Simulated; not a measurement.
# ReC6: a trial structure relaxed

The task: take a trial cell of ReC6 to zero force and stress.

Computed with an electronic-structure code (DFT PBE, scalar-relativistic, plane waves, PAW, unless a step's input says otherwise).

**1. The system as given**

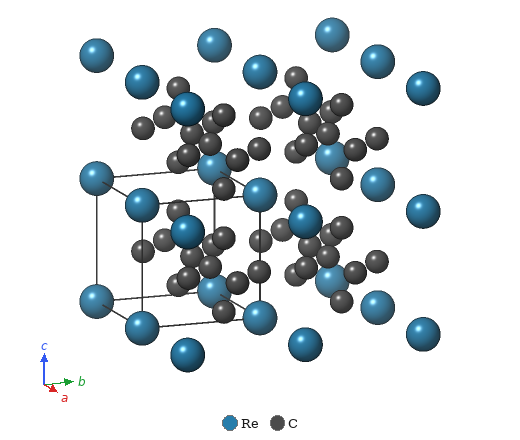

Start, viewed slightly off an axis; rhenium blue, carbon dark grey. 2×2×2 cells are drawn. Atoms on the faces are drawn again on the opposite ones.

Coordinates:

```cif
data_structure
_symmetry_space_group_name_H-M 'Pm-3m'
_symmetry_Int_Tables_number 221
_cell_length_a 4.4538
_cell_length_b 4.4538
_cell_length_c 4.4538
_cell_angle_alpha 90.000
_cell_angle_beta 90.000
_cell_angle_gamma 90.000
_cell_volume 88.35
loop_
_atom_site_label
_atom_site_type_symbol
_atom_site_symmetry_multiplicity
_atom_site_Wyckoff_symbol
_atom_site_fract_x
_atom_site_fract_y
_atom_site_fract_z
_atom_site_occupancy
Re1 Re 1 a 0.00000 0.00000 0.00000 1
C1 C 6 f 0.80013 0.50000 0.50000 1
```

A structure generator made this guess: species swapped into a database cell of NdB6 (Pm-3m, No. 221), with Re on the Nd sites and C on the B sites. Lengths come from tabulated atomic sizes and are only a guess.

**2. The guess as it stands, on a coarse mesh**

input.yaml reads:

```yaml
crystal:
  lattice:
    - [4.45380983, 0.0, 0.0]
    - [0.0, 4.45380983, 0.0]
    - [0.0, 0.0, 4.45380983]
  atoms:
    - { symbol: Re, position: [0.0, 0.0, 0.0] }
    - { symbol: C, position: [0.80013388, 0.5, 0.5] }
    - { symbol: C, position: [0.19986612, 0.5, 0.5] }
    - { symbol: C, position: [0.5, 0.5, 0.80013388] }
    - { symbol: C, position: [0.5, 0.5, 0.19986612] }
    - { symbol: C, position: [0.5, 0.19986612, 0.5] }
    - { symbol: C, position: [0.5, 0.80013388, 0.5] }
basis:
  ecutwfc: 420
kpoints:
  mp_grid: { grid: [4, 4, 4] }
hamiltonian:
  xc: pbe
scf:
  occupations: { method: gaussian, width: 0.1 }
  lower_state_search: "off"
output:
  forces: true
  stress: true
  eigenvalues: true
```

The run is started by

```console
> dft run input.yaml --threads 1 --pin off --max-ram 2048MiB --backend cpu --events-out ev --progress --plain --runs-dir out
```

Log (excerpt; [...] marks lines left out):

```text
[...]
SCF converged after 9 iterations
Free energy (F): -12344.737216 eV
[...]
E sigma→0 (E₀):  -12344.690518 eV
Entropy (-TS):   -0.093396 eV (-13.342 meV/atom)
Fermi energy:    8.004204 eV
[...]
--- Forces (eV/Å), atoms counted from 1 ---
  atom   1  Re    -0.00000000     0.00000000     0.00000000
  atom   2  C      0.87134683     0.00000000     0.00000000
  atom   3  C     -0.87134683    -0.00000000     0.00000000
  atom   4  C      0.00000000     0.00000000     0.87134683
  atom   5  C      0.00000000     0.00000000    -0.87134683
  atom   6  C      0.00000000    -0.87134683     0.00000000
  atom   7  C     -0.00000000     0.87134683     0.00000000
[...]
--- Stress (GPa, compression-positive) ---
      -27.388043       0.000000      -0.000000
        0.000000     -27.388043       0.000000
        0.000000       0.000000     -27.388043
  P = ⅓ Tr σ = -27.3880 GPa (-273.880 kbar)
--- Band table (eV; the first three rows and the last of 10) ---
  k-point 0: bands = ["-71.7308", "-33.5990", "-33.5990", "-33.5990", "-10.4046", "-2.9703", "-2.9703", "-2.9703", "-2.7668", "-2.7668", "-1.4054", "4.1813", "4.1813", "4.1813", "7.0696", "7.0696", "7.0696", "7.4238", "7.4238", "7.5115", "8.0708", "8.0708", "8.0708", "8.8091", "8.8091", [...]
[...]
```

Wall time 1.2 s (1 thread of Intel Xeon Platinum 8488C (Sapphire Rapids), shared host); peak memory 0.38 GiB.

The probe gives pressure -27.4 GPa, largest force 0.87 eV/Å, gap on this mesh none (metal). A guess like this is first relaxed loosely on the coarse mesh.

**3. Coarse relaxation**

Edit input.yaml of step 2 so:

```diff
@@ -26 +26,6 @@
   eigenvalues: true
+relax:
+  adjacent_minimum: "off"
+  f_tol: 0.04
+  max_steps: 70
+  cell: { stress_tol: 0.4 }
```

The run is started by

```console
> dft run input.yaml --threads 1 --pin off --max-ram 2048MiB --backend cpu --events-out ev --progress --plain --runs-dir out
```

Log:

```text
Warning: RAYON_NUM_THREADS=1 ignored (pool sized by the plan → 1); use --threads N
Engine: dft, x86_64-unknown-linux-gnu
Pseudopotentials: kind: paw
Pseudopotential: Re, paw, valence charge 15, recommended cutoff 420 eV (normal), Re.paw
Pseudopotential: C, paw, valence charge 4, recommended cutoff 420 eV (normal), C.paw
Functional definition: PBE
  parameter kappa = 0.804
  parameter beta = 0.06672455060314922
  exchange = pbe_x(kappa = kappa, mu = beta*pi^2/3)
  correlation = pbe_c(beta = beta)
Crystal: 7 atoms, lattice volume = 88.348 Å³
Basis set: ecut = 420 eV, 1743 PW (Γ), exchange–correlation on 60×60×60 points (8 copies of the dense FFT grid, shifted against one another)
Bands: 27, of which v1, the nominal top of the filled ones, is band 20 counted from 1 (19 counted from 0)
Symmetry: 48 space group operations
Space group: Pm-3m (ITA 221), of the structure as read, at distance tolerance 4.5e-5 Å
k-points: 10 of 64
Non-local potential: Re, projectors of the file, l = 0: 3, l = 1: 2, l = 2: 2, l = 3: 1
Non-local potential: C, projectors of the file, l = 0: 2, l = 1: 2, l = 2: 1
PAW form: soft (Blöchl's): semilocal exchange-correlation on the pseudo side does not see the compensation charge
PAW one-centre angular grid: Re, 590 points (default); XC on 64 Gauss nodes
PAW one-centre angular grid: C, 110 points (default); XC on 64 Gauss nodes
Initial density: superposition of atomic densities (neutral atoms: chi_scale 0, normalization atom), corrected by the library's trained network
Initial wavefunctions: pseudopotential atomic-orbital guess
Functional: x = pbe(κ = 0.804, μ = 0.2195149727645171), c = pbe(β = 0.06672455060314922)
SCF iter   1: F=—  HF=-12344.853379 eV  |F-HF|=—  |Δ(HF+E_count)|=         —  Δρ=3.55e-2  dr2=2.58e0  ethr=1.77e-3  ⟨swp⟩=4.2  Hψ=1020  notcnv=0
preconditioner: auto → Kerker (q_TF=auto, 2.381 Å⁻¹)  [metal: Δε(μ)=0.059 eV  Ē_g=7.798 eV  σ=0.100 eV  W_gap=0.31  n_scr=18 (ndim 8)  ℏωp=22.0 eV  f_vac=0.000  D(μ)=14.59/eV (n_scr^D=250)]
SCF iter   2: F=—  HF=-12344.758279 eV  |F-HF|=—  |Δ(HF+E_count)|=   9.51e-2  Δρ=1.65e-2  dr2=5.45e-1  ethr=1.77e-3  ⟨swp⟩=1.0  Hψ=350  notcnv=0
SCF iter   3: F=—  HF=-12344.737770 eV  |F-HF|=—  |Δ(HF+E_count)|=   2.05e-2  Δρ=4.44e-3  dr2=3.75e-2  ethr=1.40e-3  ⟨swp⟩=1.0  Hψ=263  notcnv=0
SCF iter   4: F=—  HF=-12344.737930 eV  |F-HF|=—  |Δ(HF+E_count)|=   1.60e-4  Δρ=3.34e-3  dr2=2.93e-2  ethr=9.60e-5  ⟨swp⟩=1.0  Hψ=263  notcnv=0
SCF iter   5: F=—  HF=-12344.737284 eV  |F-HF|=—  |Δ(HF+E_count)|=   6.46e-4  Δρ=1.75e-3  dr2=8.06e-3  ethr=7.52e-5  ⟨swp⟩=1.0  Hψ=263  notcnv=0
SCF iter   6: F=—  HF=-12344.737045 eV  |F-HF|=—  |Δ(HF+E_count)|=   2.39e-4  Δρ=3.70e-4  dr2=3.62e-4  ethr=2.07e-5  ⟨swp⟩=1.0  Hψ=263  notcnv=0
SCF iter   7: F=—  HF=-12344.737035 eV  |F-HF|=—  |Δ(HF+E_count)|=   1.03e-5  Δρ=3.64e-5  dr2=3.64e-6  ethr=9.27e-7  ⟨swp⟩=1.0  Hψ=263  notcnv=0
SCF iter   8: F=—  HF=-12344.737216 eV  |F-HF|=—  |Δ(HF+E_count)|=   1.81e-4  Δρ=1.28e-5  dr2=4.53e-7  ethr=9.34e-9  ⟨swp⟩=1.5  Hψ=274  notcnv=0
SCF iter   9: F=-12344.737216 eV  HF=-12344.737216 eV  |F-HF|=2.20e-9  |Δ(HF+E_count)|=   1.28e-8  Δρ=1.23e-6  dr2=2.47e-9  ethr=2.56e-10  ⟨swp⟩=6.6  Hψ=851  notcnv=0
SCF 1 converged in 9 iterations: F = -12344.737216 eV  dr2 = 2.47e-9
relax step   1: F+E_penalty+E_count = -12344.73721581 eV  Δ(F+E_penalty+E_count) = +0.000e0 eV  max|allowed force component| = 8.713e-1 eV/Å  Δτ_max = 0.0000 Å  P = -27.388 GPa  Ω = 88.348 Å³  (9 SCF iters, dr2 threshold 1.00e-7 eV, accepted)
Crystal: 7 atoms, lattice volume = 75.946 Å³
Basis set: ecut = 420 eV, 1503 PW (Γ), exchange–correlation on 60×60×60 points (8 copies of the dense FFT grid, shifted against one another)
Initial density: handed on by an earlier stage of this run
Initial wavefunctions: those handed on with the density
iter 1 solved again at ethr=3.09e-4 eV; its pass at ethr=3.10e-3 eV (dr2=1.20e-1 eV) is discarded
SCF iter   1: F=—  HF=-12347.181085 eV  |F-HF|=—  |Δ(HF+E_count)|=         —  Δρ=1.23e-2  dr2=1.17e-1  ethr=3.09e-4  ⟨swp⟩=1.0  Hψ=1527  notcnv=0
preconditioner: auto → Kerker (q_TF=auto, 2.441 Å⁻¹)  [metal: Δε(μ)=0.059 eV  Ē_g=8.531 eV  σ=0.100 eV  W_gap=0.31  n_scr=18 (ndim 8)  ℏωp=23.7 eV  f_vac=0.000  D(μ)=11.77/eV (n_scr^D=178)]
SCF iter   2: F=—  HF=-12347.172205 eV  |F-HF|=—  |Δ(HF+E_count)|=   8.88e-3  Δρ=7.15e-3  dr2=4.58e-2  ethr=3.01e-4  ⟨swp⟩=1.0  Hψ=270  notcnv=0
SCF iter   3: F=—  HF=-12347.165030 eV  |F-HF|=—  |Δ(HF+E_count)|=   7.17e-3  Δρ=9.62e-4  dr2=8.67e-4  ethr=1.17e-4  ⟨swp⟩=2.2  Hψ=408  notcnv=0
SCF iter   4: F=—  HF=-12347.165201 eV  |F-HF|=—  |Δ(HF+E_count)|=   1.71e-4  Δρ=1.67e-4  dr2=1.75e-5  ethr=2.22e-6  ⟨swp⟩=2.1  Hψ=331  notcnv=0
SCF iter   5: F=—  HF=-12347.165325 eV  |F-HF|=—  |Δ(HF+E_count)|=   1.24e-4  Δρ=3.68e-5  dr2=8.52e-7  ethr=4.48e-8  ⟨swp⟩=2.1  Hψ=383  notcnv=0
SCF iter   6: F=-12347.165326 eV  HF=-12347.165326 eV  |F-HF|=3.28e-8  |Δ(HF+E_count)|=   5.94e-7  Δρ=1.09e-5  dr2=6.87e-8  ethr=1.79e-9  ⟨swp⟩=5.0  Hψ=1012  notcnv=0
SCF 2 converged in 6 iterations: F = -12347.165326 eV  dr2 = 6.87e-8
relax step   2: F+E_penalty+E_count = -12347.16532555 eV  Δ(F+E_penalty+E_count) = -2.428e0 eV  max|allowed force component| = 1.710e0 eV/Å  Δτ_max = 0.0277 Å  P = -26.396 GPa  Ω = 75.946 Å³  energy of the carried Pulay correction = +2.354e-2 eV  (6 SCF iters, dr2 threshold 7.00e-7 eV, accepted)
Crystal: 7 atoms, lattice volume = 64.840 Å³
Basis set: ecut = 420 eV, 1309 PW (Γ), exchange–correlation on 60×60×60 points (8 copies of the dense FFT grid, shifted against one another)
iter 1 solved again at ethr=1.70e-3 eV; its pass at ethr=3.10e-3 eV (dr2=6.64e-1 eV) is discarded
SCF iter   1: F=—  HF=-12349.825542 eV  |F-HF|=—  |Δ(HF+E_count)|=         —  Δρ=3.58e-2  dr2=6.64e-1  ethr=1.70e-3  ⟨swp⟩=1.0  Hψ=1643  notcnv=0
preconditioner: auto → Kerker (q_TF=auto, 2.507 Å⁻¹)  [metal: Δε(μ)=0.018 eV  Ē_g=9.572 eV  σ=0.100 eV  W_gap=0.10  n_scr=18 (ndim 8)  ℏωp=25.7 eV  f_vac=0.000  D(μ)=15.45/eV (n_scr^D=304)]
SCF iter   2: F=—  HF=-12349.659354 eV  |F-HF|=—  |Δ(HF+E_count)|=   1.66e-1  Δρ=1.94e-2  dr2=2.07e-1  ethr=1.70e-3  ⟨swp⟩=2.0  Hψ=319  notcnv=0
SCF iter   3: F=—  HF=-12349.580642 eV  |F-HF|=—  |Δ(HF+E_count)|=   7.87e-2  Δρ=3.14e-3  dr2=9.14e-3  ethr=5.31e-4  ⟨swp⟩=2.0  Hψ=489  notcnv=0
SCF iter   4: F=—  HF=-12349.579985 eV  |F-HF|=—  |Δ(HF+E_count)|=   6.57e-4  Δρ=7.39e-4  dr2=4.92e-4  ethr=2.34e-5  ⟨swp⟩=2.7  Hψ=394  notcnv=0
SCF iter   5: F=—  HF=-12349.579951 eV  |F-HF|=—  |Δ(HF+E_count)|=   3.38e-5  Δρ=1.73e-4  dr2=3.57e-5  ethr=1.26e-6  ⟨swp⟩=2.9  Hψ=446  notcnv=0
SCF iter   6: F=—  HF=-12349.579952 eV  |F-HF|=—  |Δ(HF+E_count)|=   6.54e-7  Δρ=3.81e-5  dr2=1.06e-6  ethr=9.14e-8  ⟨swp⟩=1.0  Hψ=270  notcnv=0
SCF iter   7: F=-12349.579952 eV  HF=-12349.579952 eV  |F-HF|=1.70e-8  |Δ(HF+E_count)|=   5.80e-8  Δρ=8.61e-6  dr2=3.37e-8  ethr=1.79e-9  ⟨swp⟩=5.0  Hψ=943  notcnv=0
SCF 3 converged in 7 iterations: F = -12349.579952 eV  dr2 = 3.37e-8
relax step   3: F+E_penalty+E_count = -12349.57995167 eV  Δ(F+E_penalty+E_count) = -2.415e0 eV  max|allowed force component| = 1.506e0 eV/Å  Δτ_max = 0.0730 Å  P = -19.676 GPa  Ω = 64.840 Å³  energy of the carried Pulay correction = +4.788e-2 eV  (7 SCF iters, dr2 threshold 7.00e-7 eV, accepted)
[... 14 lines left out ...]
relax step   4: F+E_penalty+E_count = -12347.87799261 eV  Δ(F+E_penalty+E_count) = +1.702e0 eV  max|allowed force component| = 1.139e1 eV/Å  Δτ_max = 0.0964 Å  P = +46.138 GPa  Ω = 54.943 Å³  energy of the carried Pulay correction = +7.274e-2 eV  (8 SCF iters, dr2 threshold 7.00e-7 eV, rejected (line search))
[... 13 lines left out ...]
relax step   5: F+E_penalty+E_count = -12350.13852063 eV  Δ(F+E_penalty+E_count) = -5.586e-1 eV  max|allowed force component| = 8.169e-1 eV/Å  Δτ_max = 0.0005 Å  P = -11.399 GPa  Ω = 59.776 Å³  energy of the carried Pulay correction = +6.019e-2 eV  (9 SCF iters, accepted)
[... 10 lines left out ...]
relax step   6: F+E_penalty+E_count = -12350.22374508 eV  Δ(F+E_penalty+E_count) = -8.522e-2 eV  max|allowed force component| = 1.553e-1 eV/Å  Δτ_max = 0.0034 Å  P = +6.742 GPa  Ω = 55.409 Å³  energy of the carried Pulay correction = +7.150e-2 eV  (6 SCF iters, dr2 threshold 7.00e-7 eV, accepted)
[... 12 lines left out ...]
relax step   7: F+E_penalty+E_count = -12350.25752082 eV  Δ(F+E_penalty+E_count) = -3.378e-2 eV  max|allowed force component| = 2.320e-2 eV/Å  Δτ_max = 0.0083 Å  P = +0.850 GPa  Ω = 56.887 Å³  energy of the carried Pulay correction = +6.759e-2 eV  (6 SCF iters, dr2 threshold 7.00e-7 eV, accepted)
[... 12 lines left out ...]
relax step   8: F+E_penalty+E_count = -12350.25765518 eV  Δ(F+E_penalty+E_count) = -1.344e-4 eV  max|allowed force component| = 1.273e-2 eV/Å  Δτ_max = 0.0014 Å  P = +0.003 GPa  Ω = 57.137 Å³  energy of the carried Pulay correction = +6.694e-2 eV  (6 SCF iters, dr2 threshold 7.00e-7 eV, accepted)
Basis set: ecut = 420 eV, 1141 PW (Γ), exchange–correlation on 54×54×54 points (8 copies of the dense FFT grid, shifted against one another)
Initial wavefunctions: pseudopotential atomic-orbital guess (no wavefunctions were taken with the density)
iter 1 solved again at ethr=9.83e-7 eV; its pass at ethr=3.10e-3 eV (dr2=3.83e-4 eV) is discarded
SCF iter   1: F=—  HF=-12350.235341 eV  |F-HF|=—  |Δ(HF+E_count)|=         —  Δρ=9.12e-4  dr2=9.86e-5  ethr=9.83e-7  ⟨swp⟩=3.1  Hψ=1702  notcnv=0
preconditioner: auto → Kerker (q_TF=auto, 2.560 Å⁻¹)  [metal: Δε(μ)=0.027 eV  Ē_g=10.685 eV  σ=0.100 eV  W_gap=0.15  n_scr=18 (ndim 8)  ℏωp=27.4 eV  f_vac=0.000  D(μ)=9.35/eV (n_scr^D=170)]
SCF iter   2: F=—  HF=-12350.235375 eV  |F-HF|=—  |Δ(HF+E_count)|=   3.42e-5  Δρ=4.90e-4  dr2=2.66e-5  ethr=2.53e-7  ⟨swp⟩=1.0  Hψ=270  notcnv=0
SCF iter   3: F=—  HF=-12350.235414 eV  |F-HF|=—  |Δ(HF+E_count)|=   3.94e-5  Δρ=2.60e-5  dr2=1.15e-7  ethr=6.83e-8  ⟨swp⟩=2.3  Hψ=423  notcnv=0
SCF iter   4: F=—  HF=-12350.235415 eV  |F-HF|=—  |Δ(HF+E_count)|=   6.43e-7  Δρ=5.11e-6  dr2=2.26e-8  ethr=2.95e-10  ⟨swp⟩=2.2  Hψ=480  notcnv=0
iter 5 did not close the SCF: its close was put off for the readings that it lacked (scf_convergence_deferred on its scf_iter line)
SCF iter   5: F=-12350.235415 eV  HF=-12350.235415 eV  |F-HF|=7.79e-10  |Δ(HF+E_count)|=   1.05e-9  Δρ=1.08e-6  dr2=1.12e-9  ethr=5.81e-11  ⟨swp⟩=1.0  Hψ=270  notcnv=0
SCF iter   6: F=-12350.235415 eV  HF=-12350.235415 eV  |F-HF|=1.46e-11  |Δ(HF+E_count)|=  2.91e-11  Δρ=2.03e-7  dr2=3.54e-11  ethr=2.87e-12  ⟨swp⟩=2.8  Hψ=796  notcnv=0
SCF 9 converged in 6 iterations: F = -12350.235415 eV  dr2 = 3.54e-11
relax step   9: F+E_penalty+E_count = -12350.23541514 eV  Δ(F+E_penalty+E_count) = +2.224e-2 eV  max|allowed force component| = 1.600e-2 eV/Å  Δτ_max = 0.0000 Å  P = -0.359 GPa  Ω = 57.137 Å³  stress off target by 3.59e-1 GPa  SCF on the basis re-selected at this cell (its energy is not comparable with the rows above)  (6 SCF iters)
basis re-selected at this cell: Δ(F+E_penalty+E_count) = +2.224e-2 eV, ΔP = -0.362 GPa vs the last step (what re-selecting the basis moved, of the pressure what is left beyond the Pulay correction that the steps carried, after the strain that the cell walked since its last selection, with what the two solves' SCF thresholds leave and, on support functions, any second-order correction that the steps lacked; it is no measure of the basis error at this ecutwfc). The dense FFT grid was sized anew with the basis: this SCF ran on 27×27×27 points, the steps before it on 30×30×30, so part of this shift can come from that change (see relax.cell in the input reference). This SCF's stress stands 3.59e-1 GPa from its target on what of the cell is left free (relax.cell.stress_tol is 4.00e-1 GPa) and its largest allowed force component is 1.60e-2 eV/Å (relax.f_tol is 4.00e-2 eV/Å): within both
SCF converged after 6 iterations
Free energy (F): -12350.235415 eV
Harris-Foulkes:  -12350.235415 eV  (|F-HF|=1.46e-11)
Internal energy: -12350.188464 eV  (E = F + TS)
E sigma→0 (E₀):  -12350.211939 eV
Entropy (-TS):   -0.046951 eV (-6.707 meV/atom)
Fermi energy:    15.293617 eV
--- Per-component energies (eV) ---
  E_band       = -82.583587
  E_kinetic    = 1074.882067
  E_local      = -1472.521646  (includes V_loc(G=0)·N_el)
  E_nonlocal   = 216.162285
  E_hartree    = 466.277922
  E_xc         = -684.208253
  E_vxc        = -651.612429  (∫ρ·V_xc dr)
  E_paw        = -9254.150693  (= ΣΔE_a)
  E_vpaw       = -182.049526  (= ΣTr[D̂ρ^β])
  E_aug_tail   = -0.000035  (compensation charges beyond the density's cutoff)
  E_ewald      = -2696.630111
  E_smearing   = -0.046951  (= −TS)
  E_closure    = -0.000000  (closes the sum)
  Σ components = -12350.235415   (vs F -12350.235415, Δ=0.00e0)
--- Forces (eV/Å), atoms counted from 1 ---
  atom   1  Re     0.00000000    -0.00000000     0.00000000
  atom   2  C      0.01599603    -0.00000000     0.00000000
  atom   3  C     -0.01599603     0.00000000    -0.00000000
  atom   4  C      0.00000000    -0.00000000     0.01599603
  atom   5  C     -0.00000000     0.00000000    -0.01599603
  atom   6  C      0.00000000    -0.01599603    -0.00000000
  atom   7  C      0.00000000     0.01599603     0.00000000
  max |Σ_I F_I| component: 6.71e-17 eV/Å
--- Stress (GPa, compression-positive) ---
       -0.358678      -0.000000       0.000000
       -0.000000      -0.358678      -0.000000
        0.000000      -0.000000      -0.358678
  P = ⅓ Tr σ = -0.3587 GPa (-3.587 kbar)
--- Band table (eV; the first three rows and the last of 10) ---
  k-point 0: bands = ["-64.2395", "-26.2267", "-26.2267", "-26.2267", "-7.2814", "0.0754", "0.0754", "1.4447", "1.9627", "1.9627", "1.9627", "10.4306", "10.4306", "10.4306", "11.6061", "11.6061", "11.6061", "13.5906", "13.5906", "14.5751", "15.5045", "15.5045", "15.5045", "15.6115", "15.6115", "15.6115", "20.2993"]
  k-point 1: bands = ["-64.2394", "-26.2360", "-26.2257", "-26.2257", "-6.9993", "-1.5622", "0.1500", "1.1231", "2.1742", "2.1742", "4.2955", "8.4485", "8.4485", "10.3118", "10.6527", "12.8070", "12.8070", "13.3625", "14.3133", "15.0000", "15.1234", "15.1234", "15.2240", "17.4248", "18.2063", "18.2063", "18.6944"]
  k-point 2: bands = ["-64.2393", "-26.2453", "-26.2249", "-26.2249", "-6.6354", "-2.6916", "0.2277", "1.2126", "2.4266", "2.4266", "5.6702", "7.3895", "7.3895", "9.5590", "10.9218", "12.4604", "12.4604", "13.3572", "14.4694", "15.1954", "16.3718", "16.3810", "16.6191", "16.6191", "19.3826", "20.0819", "20.6925"]
  k-point 9: bands = ["-64.2388", "-26.2405", "-26.2405", "-26.2405", "-5.3946", "-2.1135", "-2.1135", "-2.1135", "5.1338", "5.1338", "5.1338", "7.0685", "7.0685", "7.0685", "14.7639", "15.1733", "15.1733", "15.1733", "15.5137", "15.5137", "15.7411", "15.7411", "15.7411", "16.2689", "16.2689", "19.0223", "19.0223"]
--- Relaxed structure (8 steps of the walk, 7 accepted, 1 SCFs on fresh bases) ---
  F+E_penalty+E_count = -12350.23541514 eV   max|allowed force component| = 1.600e-2 eV/Å   (the final SCF, on the basis selected at the relaxed cell)
  cell:  # Å, volume = 57.1370 Å³
    - [3.851580946205577, 6.700631264847263e-34, -1.8135840309646477e-33]
    - [3.879946367130119e-33, 3.851580946205577, 1.2839532962581572e-34]
    - [-2.070374690216279e-33, 1.2839532962581572e-34, 3.851580946205577]
  atoms:
    - { symbol: Re, position: [1.2519386996521761e-19, 3.442831424043512e-19, 1.1128343996908288e-19] }
    - { symbol: C, position: [0.8242855706615618, 0.5, 0.5] }
    - { symbol: C, position: [0.1757144293384381, 0.5, 0.5] }
    - { symbol: C, position: [0.5, 0.5, 0.8242855706615618] }
    - { symbol: C, position: [0.5, 0.5, 0.1757144293384381] }
    - { symbol: C, position: [0.5, 0.1757144293384381, 0.5] }
    - { symbol: C, position: [0.5, 0.8242855706615618, 0.5] }
```

Run time: 13 s. Hardware: 1 thread of Intel Xeon Platinum 8488C (Sapphire Rapids), shared host; peak memory 0.4 GiB.

The steps of the relaxation:

```
step  E - E(step 1) (eV/cell)  largest force component (eV/Å)  pressure (GPa)  volume (Å³)
   1                   0.0000                          0.8713          -27.39        88.35
   2                  -2.4281                          1.7096          -26.40        75.95
   3                  -4.8427                          1.5062          -19.68        64.84
   4                  -3.1408                         11.3901           46.14        54.94
   5                  -5.4013                          0.8169          -11.40        59.78
   6                  -5.4865                          0.1553            6.74        55.41
   7                  -5.5203                          0.0232            0.85        56.89
   8                  -5.5204                          0.0127            0.00        57.14
   9                  -5.4982                          0.0160           -0.36        57.14
```

Step 1 is the start. Step 9 repeats the geometry before it on a plane-wave basis chosen anew for that cell, so its energy need not be comparable with the rows above. Step 4 was tried and not accepted.

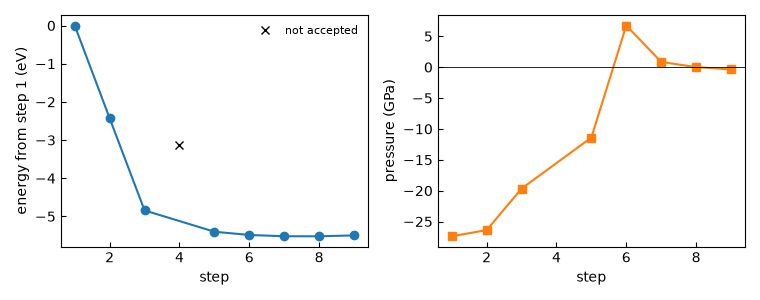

Energy and pressure along the relaxation.

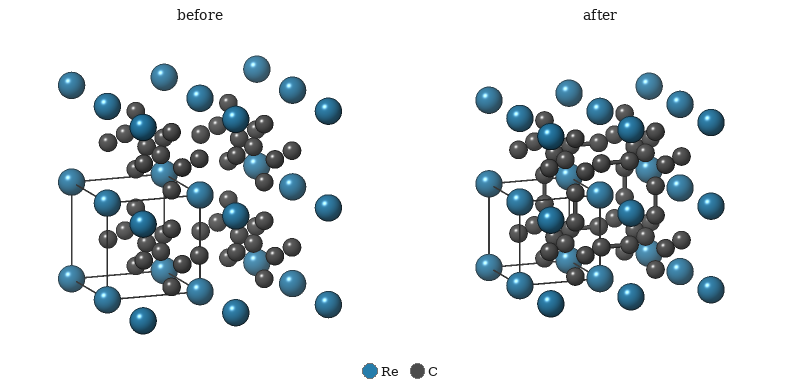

Before and after, at one scale.

|  | before | after | change |
| --- | --- | --- | --- |
| a (Å) | 4.454 | 3.852 | -13.5 % |
| b (Å) | 4.454 | 3.852 | -13.5 % |
| c (Å) | 4.454 | 3.852 | -13.5 % |
| volume (Å³/atom) | 12.62 | 8.16 | -35.3 % |
| shortest distance (Å) | 1.780 | 1.354 | -24.0 % |
| space group (0.01 Å) | Pm-3m | Pm-3m | same |

Forces and stress were held to the start's 48 operations: a distortion of lower symmetry was not tested.

(Continued in part 2 of 2.)
